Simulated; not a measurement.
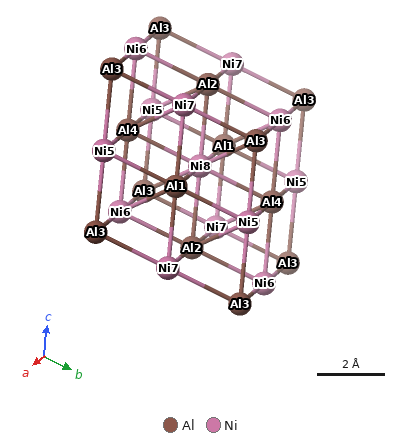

Figure 1. The input geometry (ball-and-stick view of the cell of the calculation, seen slightly off an axis; atoms are numbered from 1 in the order of the input). An atom can appear more than once, as a periodic image. Near neighbours in the periodic cell (some may lie outside the picture): Al has 8 Ni at 2.48 Å; Ni has 8 Al at 2.48 Å.

Geometry relaxation of AlNi (part 1 of 2)

The run: geometry relaxation of AlNi (8 atoms in the cell). Method and program: DFT PBEsol, scalar-relativistic, plane waves, PAW, spin-polarised.

The structure derives from a Materials Project entry. It belongs to a series of runs on one base structure; here: 0 of 4 Ni sites taken by Cd, cell and atoms relaxed. Figures and captions count atoms from 1; the log counts them from 0 in places.

The input
```yaml
crystal:
  lattice:
    - [4.0426561744, 0.0, -2.8694088111]
    - [-4.0426561744, 0.0, -2.8694088111]
    - [0.0, 4.0426995768, 2.8694088111]
  atoms:
    - { symbol: Al, position: [0.0, 0.5, 0.5] }
    - { symbol: Al, position: [0.5, 0.5, 0.0] }
    - { symbol: Al, position: [0.0, 1.0, 0.0] }
    - { symbol: Al, position: [0.5, 1.0, 0.5] }
    - { symbol: Ni, position: [0.0, 0.0, 0.5], spin: 2.0 }
    - { symbol: Ni, position: [0.5, 0.0, 0.0], spin: 2.0 }
    - { symbol: Ni, position: [0.0, 0.5, 0.0], spin: 2.0 }
    - { symbol: Ni, position: [0.5, 0.5, 0.5], spin: 2.0 }
basis:
  ecutwfc: 420
kpoints:
  mp_grid: { grid: [8, 8, 8] }
hamiltonian:
  xc: pbesol
scf:
  occupations: { method: gaussian, width: 0.1 }
output:
  forces: true
  stress: true
  eigenvalues: true
  populations: true
magnetization:
  spin_polarized: true
relax:
  adjacent_minimum: "off"
  f_tol: 0.015
  max_steps: 60
  cell: { stress_tol: 0.15 }
```

Command:
```bash
dft run input.yaml --threads 1 --pin off --max-ram 2560MiB --backend cpu --events-out ev --progress --plain --runs-dir out
```

What the program printed
```
Warning: 32 symmetry operations that the atoms keep within the bar at which the run's group was sought (crystal.symmetry.tolerance 1.0e-5, or twice it) were not taken beside the 32 unitary ones that the detection took (of a slab, those that keep its plane). If the more symmetric cell is meant, write the vectors of crystal.lattice to more decimals, or, with the positions in fractional coordinates, give it by lengths and angles (which lays the cell in the standard orientation, to which the deck's other Cartesian keys then refer), with the lengths that are meant to be equal typed equal, the angles likewise, and each angle that the symmetry fixes typed at its exact value (of a frozen-density pass: in the run whose state it reads). The detection then takes those 32 too, where the atoms keep them as a group. The lattice (crystal.lattice as typed, or as saved on a frozen-density pass laid at its state's geometry) misses each of them by more than the tolerance, the farthest off changing a squared length by the fraction 2.1e-5. The run does not impose them: its cell is that one, or, where this deck is also told that its lattice was moved onto its group, that cell laid onto the operations that were taken. If the cell is strained on purpose, what lies past the tolerance is rightly left out.
Engine: dft, x86_64-unknown-linux-gnu
Pseudopotentials: kind: paw
Pseudopotential: Al, paw, valence charge 3, recommended cutoff 420 eV (normal), Al.paw
Pseudopotential: Ni, paw, valence charge 18, recommended cutoff 420 eV (normal), Ni.paw
Functional definition: PBEsol
  exchange = pbesol_x
  correlation = pbesol_c
Crystal: 8 atoms, lattice volume = 93.791 Å³
Basis set: ecut = 420 eV, 1865 PW (Γ), exchange–correlation on 72×72×72 points (8 copies of the dense FFT grid, shifted against one another)
Bands: 56, of which v1, the nominal top of the filled ones, is band 42 counted from 1 (41 counted from 0)
Symmetry: 32 space group operations
Space group: Cmmm (ITA 65), of the structure as read, at distance tolerance 4.5e-5 Å
Magnetic group: BNS 65.481 (UNI 579), of the structure as read, at distance tolerance 4.5e-5 Å
k-points: 95 of 512
Non-local potential: Al, projectors of the file, l = 0: 2, l = 1: 2, l = 2: 1
Non-local potential: Ni, projectors of the file, l = 0: 3, l = 1: 2, l = 2: 3, l = 3: 1
PAW form: soft (Blöchl's): semilocal exchange-correlation on the pseudo side does not see the compensation charge
PAW frozen core: Al, regenerated for the run's functional, and the local potential with it (the file was generated under x = pbe(κ = 0.804, μ = 0.2195149727645171), c = pbe(β = 0.06672455060314922))
PAW frozen core: Ni, regenerated for the run's functional, and the local potential with it (the file was generated under x = pbe(κ = 0.804, μ = 0.2195149727645171), c = pbe(β = 0.06672455060314922))
PAW one-centre angular grid: Al, 110 points (default); XC on 64 Gauss nodes
PAW one-centre angular grid: Ni, 590 points (default); XC on 64 Gauss nodes
Initial density: superposition of atomic densities (chi_scale 0.1, normalization cell)
Starting moments: Σ|m| = 8 μB on 4 of 8 sites
Initial wavefunctions: pseudopotential atomic-orbital guess
Functional: x = pbesol(κ = 0.804, μ = 0.12345679012345678), c = pbesol(β = 0.046)
SCF iter   1: F=—  HF=-25315.240962 eV  |F-HF|=—  |Δ(HF+E_count)|=         —  Δρ=1.13e-1 (↑1.13e-1 ↓4.87e-2)  dr2=4.94e0  dr2_m=4.65e0  M=3.758 μB ∫|m|=5.109 μB  β_m=0.30  ethr=3.10e-3  ⟨swp⟩=7.6  Hψ=45263  notcnv=0  defer=26
Mixer restart at iter 1: flushing history
preconditioner: auto → Kerker (q_TF=auto, 2.679 Å⁻¹)  [metal: Δε(μ)=0.005 eV  Ē_g=8.302 eV  σ=0.100 eV  W_gap=0.03  n_scr=18 (ndim 8)  ℏωp=27.6 eV  f_vac=0.000  D(μ)=3.04/eV (n_scr^D=18)]
spin=Collinear: Kerker preconditioning applied to the charge; magnetization (m = ρ↑ − ρ↓) channel mixes plain (no charge-response kernel on spin).
SCF iter   2: F=—  HF=-25314.383961 eV  |F-HF|=—  |Δ(HF+E_count)|=   8.57e-1  Δρ=8.94e-2 (↑5.80e-2 ↓8.94e-2)  dr2=1.23e0  dr2_m=4.51e0  M=3.099 μB ∫|m|=4.102 μB  β_m=0.49  ethr=3.10e-3  ⟨swp⟩=2.0  Hψ=17784  notcnv=0  defer=1075
SCF iter   3: F=—  HF=-25318.538057 eV  |F-HF|=—  |Δ(HF+E_count)|=    4.15e0  Δρ=7.83e-2 (↑4.97e-2 ↓7.83e-2)  dr2=1.18e0  dr2_m=3.45e0  M=2.231 μB ∫|m|=3.218 μB  β_m=0.23  ethr=1.46e-3  ⟨swp⟩=2.0  Hψ=16639  notcnv=0  defer=1075
SCF iter   4: F=—  HF=-25321.498116 eV  |F-HF|=—  |Δ(HF+E_count)|=    2.96e0  Δρ=5.29e-2 (↑3.73e-2 ↓5.29e-2)  dr2=5.95e-1  dr2_m=1.71e0  M=1.779 μB ∫|m|=2.334 μB  β_m=0.65  ethr=1.40e-3  ⟨swp⟩=2.5  Hψ=16346  notcnv=0  defer=1096
SCF iter   5: F=—  HF=-25323.301078 eV  |F-HF|=—  |Δ(HF+E_count)|=    1.80e0  Δρ=2.19e-2 (↑2.19e-2 ↓4.37e-3)  dr2=2.97e-1  dr2_m=7.74e-2  M=0.244 μB ∫|m|=0.287 μB  β_m=0.82  ethr=7.08e-4  ⟨swp⟩=3.1  Hψ=20490  notcnv=0  defer=1106
SCF iter   6: F=—  HF=-25323.344921 eV  |F-HF|=—  |Δ(HF+E_count)|=         —  Δρ=2.98e-2 (↑9.33e-3 ↓2.98e-2)  dr2=9.52e-1  dr2_m=9.63e-2  M=-0.056 μB ∫|m|=0.108 μB  β_m=0.82  ethr=3.53e-4  ⟨swp⟩=2.0  Hψ=15300  notcnv=0  defer=1154
Mixer restart at iter 6: flushing history
SCF iter   7: F=—  HF=-25323.965901 eV  |F-HF|=—  |Δ(HF+E_count)|=   6.21e-1  Δρ=3.11e-2 (↑3.11e-2 ↓2.43e-2)  dr2=1.45e0  dr2_m=1.09e-2  M=-0.013 μB ∫|m|=0.035 μB  β_m=0.50  ethr=3.53e-4  ⟨swp⟩=2.9  Hψ=21242  notcnv=0  defer=1154
SCF iter   8: F=—  HF=-25323.446630 eV  |F-HF|=—  |Δ(HF+E_count)|=   5.19e-1  Δρ=6.37e-3 (↑1.73e-3 ↓6.37e-3)  dr2=3.99e-2  dr2_m=1.13e-2  M=-0.018 μB ∫|m|=0.040 μB  β_m=0.66  ethr=3.53e-4  ⟨swp⟩=2.1  Hψ=21777  notcnv=0  defer=1170
SCF iter   9: F=—  HF=-25323.449529 eV  |F-HF|=—  |Δ(HF+E_count)|=   2.90e-3  Δρ=1.54e-3 (↑1.54e-3 ↓1.11e-3)  dr2=2.58e-3  dr2_m=5.22e-5  M=-0.000 μB ∫|m|=0.005 μB  β_m=0.83  ethr=4.75e-5  ⟨swp⟩=2.0  Hψ=15533  notcnv=0  defer=1170
SCF iter  10: F=—  HF=-25323.450753 eV  |F-HF|=—  |Δ(HF+E_count)|=   1.22e-3  Δρ=1.09e-3 (↑1.09e-3 ↓8.34e-4)  dr2=1.90e-3  dr2_m=1.54e-5  M=-0.001 μB ∫|m|=0.002 μB  β_m=0.92  ethr=3.08e-6  ⟨swp⟩=2.0  Hψ=14693  notcnv=0  defer=1170
SCF iter  11: F=—  HF=-25323.450399 eV  |F-HF|=—  |Δ(HF+E_count)|=   3.54e-4  Δρ=7.47e-5 (↑4.78e-5 ↓7.47e-5)  dr2=1.63e-5  dr2_m=2.91e-7  M=-0.000 μB ∫|m|=0.000 μB  β_m=0.96  ethr=2.26e-6  ⟨swp⟩=2.0  Hψ=13882  notcnv=0  defer=1170
SCF iter  12: F=—  HF=-25323.450401 eV  |F-HF|=—  |Δ(HF+E_count)|=   2.05e-6  Δρ=1.47e-5 (↑1.47e-5 ↓1.41e-5)  dr2=7.99e-7  dr2_m=4.68e-10  M=0.000 μB ∫|m|=0.000 μB  β_m=0.98  ethr=1.94e-8  ⟨swp⟩=2.0  Hψ=13266  notcnv=0  defer=1170
SCF iter  13: F=—  HF=-25323.450401 eV  |F-HF|=—  |Δ(HF+E_count)|=   1.04e-7  Δρ=1.12e-5 (↑9.08e-6 ↓1.12e-5)  dr2=2.91e-7  dr2_m=1.04e-9  M=0.000 μB ∫|m|=0.000 μB  β_m=0.99  ethr=9.51e-10  ⟨swp⟩=2.3  Hψ=14210  notcnv=0  defer=1170
SCF iter  14: F=—  HF=-25323.450401 eV  |F-HF|=—  |Δ(HF+E_count)|=   2.93e-8  Δρ=1.41e-6 (↑1.16e-6 ↓1.41e-6)  dr2=4.70e-9  dr2_m=1.54e-11  M=-0.000 μB ∫|m|=0.000 μB  β_m=0.99  ethr=3.46e-10  ⟨swp⟩=2.0  Hψ=13260  notcnv=0  defer=1170
SCF iter  15: F=-25323.450401 eV  HF=-25323.450401 eV  |F-HF|=1.10e-9  |Δ(HF+E_count)|=  2.40e-10  Δρ=6.97e-7 (↑6.76e-7 ↓6.97e-7)  dr2=1.28e-9  dr2_m=1.12e-13  M=-0.000 μB ∫|m|=0.000 μB  ethr=5.59e-12  ⟨swp⟩=8.0  Hψ=43645  notcnv=0
WARN: the starting moments were not kept: the SCF closed with an absolute magnetisation of 4.3e-7 μB, where they sum to 8 μB in size (4 sites). That is at most 0.1 of that sum. Measured as dr2_m measures the in/out step, that magnetisation stands 6.7e-14 eV from none, at or under the dr2_threshold of 1.0e-7 eV: it is no larger than a step whose dr2_m would equal this threshold. The system may hold no moment; this SCF shows only that its start led to no more than that. To try another start: raise the starting moments (crystal.atoms[].spin, magnetization.per_species, magnetization.initial_magnetization, or on a non-collinear deck that types none of these the spinor_matrix: blocks that start its atoms; where the total moment is fixed, keep their sum and leave initial_magnetization as it is; typed ones take the place of any that the run laid by itself, positive ones on a crystal's lanthanoids without a Hubbard term where scf.initial_density.shell_occupations: [] is typed) or, if the notice of its spin-set hold's release reads "site moments contracting" or "site moments show no strong build", lengthen the hold (scf.mixing.spin_hold: { on: { confirm: 4 } }). Each may lead to a state that holds a moment. A second SCF, from the converged charge density, with the starting moments and any scf.initial_density.shell_occupations laid on it anew, would have followed, and was not run: the deck does not ask for one (magnetization.retry_lost_moments is false, the default). To let it run, set magnetization.retry_lost_moments: true and run the deck again, where that key's refused combinations let it; where memory then withholds it, that run's warning says so.
SCF 1 converged in 15 iterations: F = -25323.450401 eV  dr2 = 1.28e-9
  greatest PAW one-centre occupation: 1.001 electrons in one spin orbital (limit 2), on the Ni atom at site 7 (counted from 0), in its partial waves of l = 1
relax step   1: F+E_penalty+E_count = -25323.45040101 eV  Δ(F+E_penalty+E_count) = +0.000e0 eV  max|allowed force component| = 1.861e-29 eV/Å  Δτ_max = 0.0000 Å  P = -0.001 GPa  Ω = 93.791 Å³  (15 SCF iters, dr2 threshold 1.00e-7 eV, accepted)
Initial density: handed on by an earlier stage of this run
Starting moments: Σ|m| = 8 μB on 4 of 8 sites; this step starts from the density that it was given
Initial wavefunctions: those handed on with the density
iter 1 solved again at ethr=3.48e-9 eV; its pass at ethr=3.10e-3 eV (dr2=2.92e-6 eV) is discarded
SCF iter   1: F=—  HF=-25323.450511 eV  |F-HF|=—  |Δ(HF+E_count)|=         —  Δρ=1.52e-4 (↑1.52e-4 ↓1.42e-4)  dr2=1.76e-6  dr2_m=1.62e-5  M=0.000 μB ∫|m|=0.001 μB  β_m=0.65  ethr=3.48e-9  ⟨swp⟩=3.0  Hψ=55685  notcnv=0
preconditioner: auto → Kerker (q_TF=auto, 2.047 Å⁻¹)  [metal: Δε(μ)=0.007 eV  Ē_g=8.414 eV  σ=0.100 eV  W_gap=0.04  n_scr=12 (ndim 8)  ℏωp=27.6 eV  f_vac=0.000  D(μ)=4.24/eV (n_scr^D=42)]
spin=Collinear: Kerker preconditioning applied to the charge; magnetization (m = ρ↑ − ρ↓) channel mixes plain (no charge-response kernel on spin).
SCF iter   2: F=—  HF=-25323.450521 eV  |F-HF|=—  |Δ(HF+E_count)|=   1.01e-5  Δρ=6.24e-5 (↑6.24e-5 ↓5.13e-5)  dr2=3.64e-7  dr2_m=2.40e-6  M=0.000 μB ∫|m|=0.000 μB  β_m=0.65  ethr=2.09e-9  ⟨swp⟩=2.3  Hψ=16457  notcnv=0
SCF iter   3: F=—  HF=-25323.450523 eV  |F-HF|=—  |Δ(HF+E_count)|=   1.66e-6  Δρ=3.64e-6 (↑3.64e-6 ↓3.51e-6)  dr2=1.82e-8  dr2_m=2.48e-9  M=0.000 μB ∫|m|=0.000 μB  β_m=0.76  ethr=4.33e-10  ⟨swp⟩=2.0  Hψ=17771  notcnv=0
iter 4 did not close the SCF: its close was put off for a magnetic moment that had not settled (scf_convergence_deferred on its scf_iter line)
SCF iter   4: F=-25323.450523 eV  HF=-25323.450523 eV  |F-HF|=8.83e-8  |Δ(HF+E_count)|=   1.27e-8  Δρ=6.11e-6 (↑6.08e-6 ↓6.11e-6)  dr2=8.47e-8  dr2_m=2.52e-10  M=0.000 μB ∫|m|=0.000 μB  β_m=0.76  ethr=2.16e-11  ⟨swp⟩=2.2  Hψ=34187  notcnv=0
SCF iter   5: F=-25323.450523 eV  HF=-25323.450523 eV  |F-HF|=3.64e-12  |Δ(HF+E_count)|=   1.16e-8  Δρ=2.41e-7 (↑2.25e-7 ↓2.41e-7)  dr2=1.01e-10  dr2_m=1.06e-11  M=0.000 μB ∫|m|=0.000 μB  ethr=2.16e-11  ⟨swp⟩=1.8  Hψ=30505  notcnv=0
the search or the solves at the SCF's close seem to have found levels that the self-consistency loop had missed (the run counts 2). By its estimate they hold under 1e-12 electrons; where the run keeps them, the occupations were computed again with them
the starting moments were not kept: the SCF closed with an absolute magnetisation of 3.5e-6 μB, where they sum to 8 μB in size (4 sites). That is at most 0.1 of that sum. Measured as dr2_m measures the in/out step, that magnetisation stands 6.6e-13 eV from none, at or under the dr2_threshold of 8.7e-8 eV: it is no larger than a step whose dr2_m would equal this threshold.
SCF 2 converged in 5 iterations: F = -25323.450523 eV  dr2 = 1.01e-10
relax step   2: F+E_penalty+E_count = -25323.45052307 eV  Δ(F+E_penalty+E_count) = -1.221e-4 eV  max|allowed force component| = 1.236e-29 eV/Å  Δτ_max = 0.0000 Å  P = -0.001 GPa  Ω = 93.791 Å³  energy of the carried Pulay correction = +6.426e-8 eV  (5 SCF iters, dr2 threshold 8.68e-8 eV, accepted)
Initial wavefunctions: pseudopotential atomic-orbital guess (no wavefunctions were taken with the density)
iter 1 solved again at ethr=4.39e-8 eV; its pass at ethr=3.10e-3 eV (dr2=3.68e-5 eV) is discarded
SCF iter   1: F=—  HF=-25323.450520 eV  |F-HF|=—  |Δ(HF+E_count)|=         —  Δρ=6.19e-7 (↑6.15e-7 ↓6.19e-7)  dr2=2.01e-10  dr2_m=1.08e-11  M=0.000 μB ∫|m|=0.000 μB  β_m=0.65  ethr=4.39e-8  ⟨swp⟩=3.0  Hψ=72621  notcnv=0
eigensolver tolerance schedule: the retry pair's looser diagonalisation over-reported the residual by 183578.44 of it (diagonalisation noise at an unbounded share of the residual, at the tolerance the schedule requests for it); recorded, not acted on — ethr = c·dr2/N_el stays at c = 1.0e-1
spin=Collinear: Kerker preconditioning applied to the charge; magnetization (m = ρ↑ − ρ↓) channel mixes plain (no charge-response kernel on spin).
SCF iter   2: F=—  HF=-25323.450522 eV  |F-HF|=—  |Δ(HF+E_count)|=   1.45e-6  Δρ=3.66e-7 (↑3.58e-7 ↓3.66e-7)  dr2=2.06e-10  dr2_m=2.43e-12  M=0.000 μB ∫|m|=0.000 μB  β_m=0.65  ethr=1.00e-12  ⟨swp⟩=3.0  Hψ=22362  notcnv=0
SCF iter   3: F=—  HF=-25323.450522 eV  |F-HF|=—  |Δ(HF+E_count)|=  1.35e-10  Δρ=5.64e-7 (↑5.64e-7 ↓5.60e-7)  dr2=7.30e-10  dr2_m=5.42e-13  M=0.000 μB ∫|m|=0.000 μB  β_m=0.54  ethr=1.00e-12  ⟨swp⟩=2.0  Hψ=13703  notcnv=0
SCF iter   4: F=-25323.450522 eV  HF=-25323.450522 eV  |F-HF|=1.06e-10  |Δ(HF+E_count)|=  8.73e-11  Δρ=2.32e-7 (↑2.32e-7 ↓2.31e-7)  dr2=1.41e-10  dr2_m=2.60e-14  M=0.000 μB ∫|m|=0.000 μB  ethr=1.00e-12  ⟨swp⟩=3.7  Hψ=34396  notcnv=0
the starting moments were not kept: the SCF closed with an absolute magnetisation of 2.0e-7 μB, where they sum to 8 μB in size (4 sites). That is at most 0.1 of that sum. Measured as dr2_m measures the in/out step, that magnetisation stands 2.3e-15 eV from none, at or under the dr2_threshold of 7.2e-10 eV: it is no larger than a step whose dr2_m would equal this threshold.
SCF 3 converged in 4 iterations: F = -25323.450522 eV  dr2 = 1.41e-10
relax step   3: F+E_penalty+E_count = -25323.45052183 eV  Δ(F+E_penalty+E_count) = +1.246e-6 eV  max|allowed force component| = 1.578e-29 eV/Å  Δτ_max = 0.0000 Å  P = -0.001 GPa  Ω = 93.791 Å³  stress off target by 1.21e-1 GPa  SCF on the basis re-selected at this cell (its energy is not comparable with the rows above)  (4 SCF iters)
```

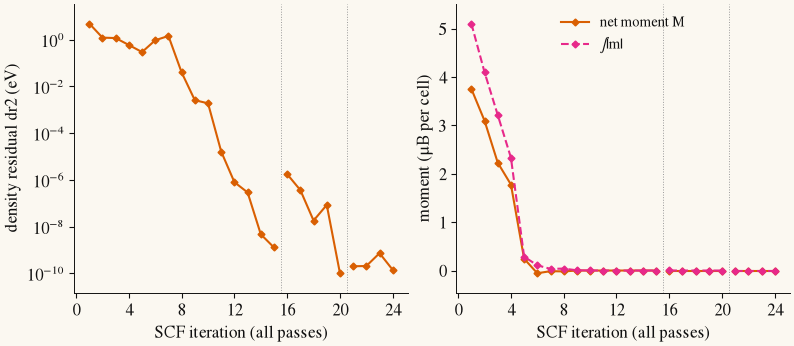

Figure 2. Convergence of the self-consistent field: density residual dr2 and magnetic moment against the SCF iteration. The dotted lines part the SCF passes of the relaxation: geometry steps, rejected trials and re-solves on a re-selected basis. The passes take 15, 5 and 4 iterations. The net moment goes from 3.8 to 0.0 μB per cell, and ∫|m| falls to zero.

Time and hardware: the PBEsol cell relaxation behind this (8 atoms in its input) needed 2.1 min (wall time) on one thread of Intel Xeon 6975P-C (Granite Rapids), with a peak memory of 0.94 GiB. The host was shared, so the time is rough. The program was a development build.
